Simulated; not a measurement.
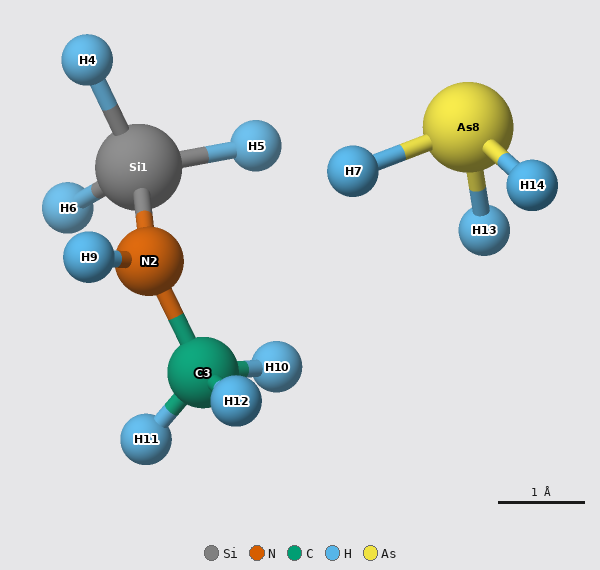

Fig. 1: The structure as given in the input (ball-and-stick view, seen at a tilt; atoms are numbered from 1 in the order of the input). Bond lengths as drawn: As–H 1.52 Å, C–H 1.09 to 1.10 Å, C–N 1.45 Å, H–N 1.01 Å, H–Si 1.49 to 1.50 Å and N–Si 1.72 Å.

# Single-point calculation, with input and output: CH₁₀AsNSi

The run: single-point calculation of CH₁₀AsNSi. Method and program: RKS PBE0-D4/def2-TZVPP.

The geometry is the reactant side of a reaction. The reaction was set up to form Si1–As8 and N2–H7 and to break Si1–N2 and H7–As8 (atoms counted from 1 in the order of the input); sticks are drawn by distance alone. The geometry comes from this level: PBE0-D4/def2-TZVP.

**Input file**
```yaml
crystal:
  periodic: [false, false, false]
  atoms:
    - {symbol: Si, position_ang: [-0.134073, -0.395038, 1.825962]}
    - {symbol: N, position_ang: [0.550358, -1.017797, 0.380531]}
    - {symbol: C, position_ang: [-0.244129, -1.406469, -0.764948]}
    - {symbol: H, position_ang: [0.989228, -0.011219, 2.718986]}
    - {symbol: H, position_ang: [-0.965809, 0.791168, 1.482323]}
    - {symbol: H, position_ang: [-1.023261, -1.339989, 2.568800]}
    - {symbol: H, position_ang: [0.922312, 1.468839, -0.746811]}
    - {symbol: As, position_ang: [0.234349, 2.812540, -0.930346]}
    - {symbol: H, position_ang: [1.428422, -1.506399, 0.449933]}
    - {symbol: H, position_ang: [-1.093281, -0.725438, -0.867810]}
    - {symbol: H, position_ang: [-0.645094, -2.426275, -0.698073]}
    - {symbol: H, position_ang: [0.337420, -1.328874, -1.687860]}
    - {symbol: H, position_ang: [-1.067092, 2.150117, -1.359153]}
    - {symbol: H, position_ang: [0.710549, 2.935033, -2.371434]}
basis:
  gaussian: {orbitals: def2-TZVPP}
hamiltonian: {xc: pbe0, dispersion: d4}
output: {orbitals: {seedname: orbitals}}
```

Run as:
```bash
dft run in.yaml --threads 8 --pin off --events-out ev --progress --plain --max-ram 19148MiB
```

**Log**
```
Functional definition: PBE0
  name "PBE0"
  cite "Adamo & Barone, J. Chem. Phys. 110, 6158 (1999) doi:10.1063/1.478522"
  cite "Perdew, Burke & Ernzerhof, Phys. Rev. Lett. 77, 3865 (1996) doi:10.1103/PhysRevLett.77.3865"
  parent pbe
  parameter a = 0.25
  parameter kappa = 0.804
  parameter beta = 0.06672455060314922
  exchange = (1 - a)*pbe_x(kappa = kappa, mu = beta*pi^2/3) + a*exact_x
  correlation = pbe_c(beta = beta)
1639 factors; their error is unknown
mean field evaluation 1: about -71388.9660 eV, gradient 5.8e1 eV
mean field evaluation 2: about -71379.4535 eV, gradient 8.5e1 eV
mean field evaluation 4: about -71395.8494 eV, gradient 4.1e0 eV
mean field evaluation 8: about -71395.8825 eV, gradient 3.7e-2 eV
mean field evaluation 16: about -71396.1452 eV, gradient 3.1e-5 eV
mean field -71396.14523089 eV, -2623.7599431897 hartree, gradient 3.1e-5 eV, S^2 0.000000; 0 other end points of the search recorded, 0 dependent functions left out
reference -71396.14526897 eV, -2623.7599445894 hartree; 35, 35 occupied and 257, 257 virtual orbitals, 1639 factors
Total energy: -71396.37889185 eV, -2623.7685300718 hartree
```

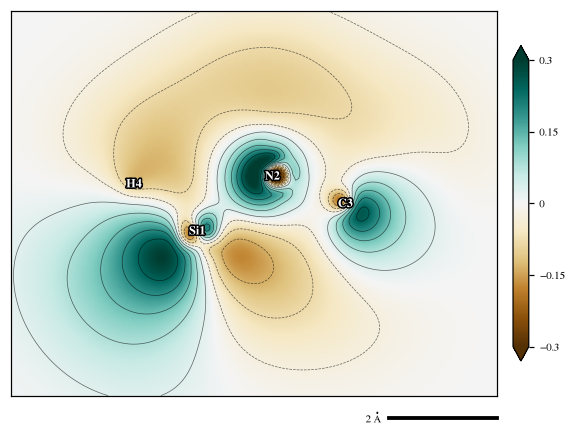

Fig. 2: The LUMO on the plane of atoms Si1, N2 and C3 (values in Å⁻³ᐟ²; the overall sign is arbitrary). It lies mainly on Si1 (35 %), H9 (10 %) and N2 (10 %). Its energy is 0.34 eV.

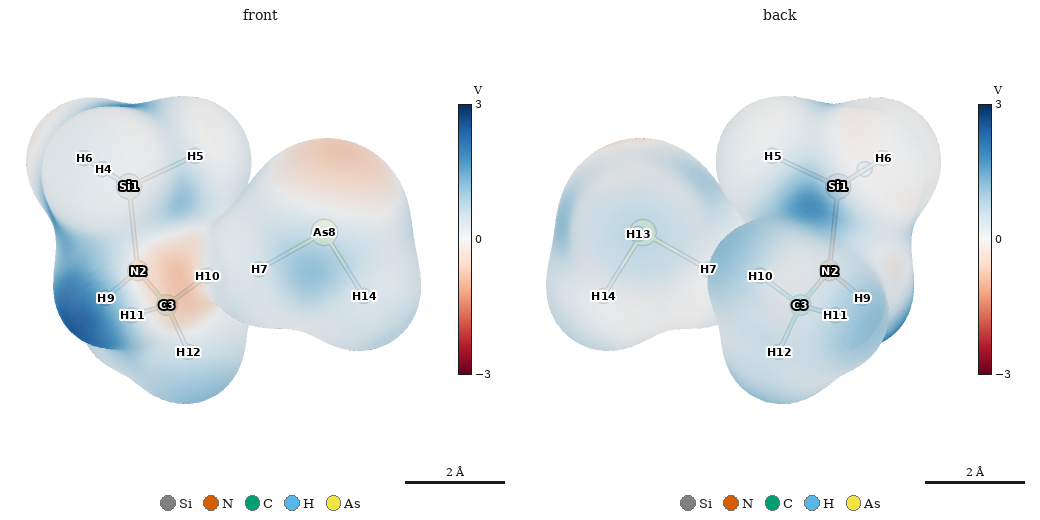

Fig. 3: The molecular electrostatic potential painted on the density surface at 0.004 e/bohr³, seen at a tilt and from behind; red is negative and blue positive. A positive charge is drawn to the negative regions and a negative charge to the positive ones.

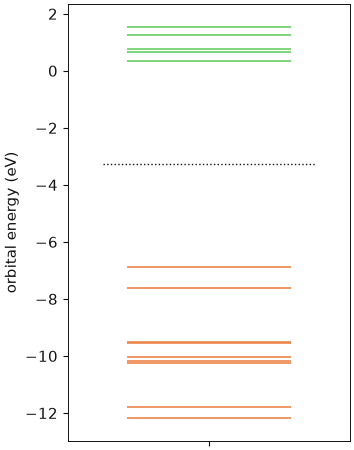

Fig. 4: Orbital energies near the frontier; the dotted line parts filled from empty levels, and levels within 0.02 eV of each other stand side by side. Highest filled −6.87 eV, lowest empty 0.34 eV, 7.21 eV apart.

**Results in brief**

| quantity | value |
| --- | --- |
| outcome | converged |
| total energy | −71396.3789 eV |
| mean-field energy | −71396.1453 eV |
| dispersion energy | −0.2336 eV |
| SCF solution under orbital rotations | stable |
| HOMO | −6.87 eV |
| LUMO | 0.34 eV |
| hardware | 8 threads of Arm Neoverse V1, 23 GiB of memory available, shared host |
| wall time | 2.6 s (CPU time 18 s) |
| peak memory | 0.92 GiB |
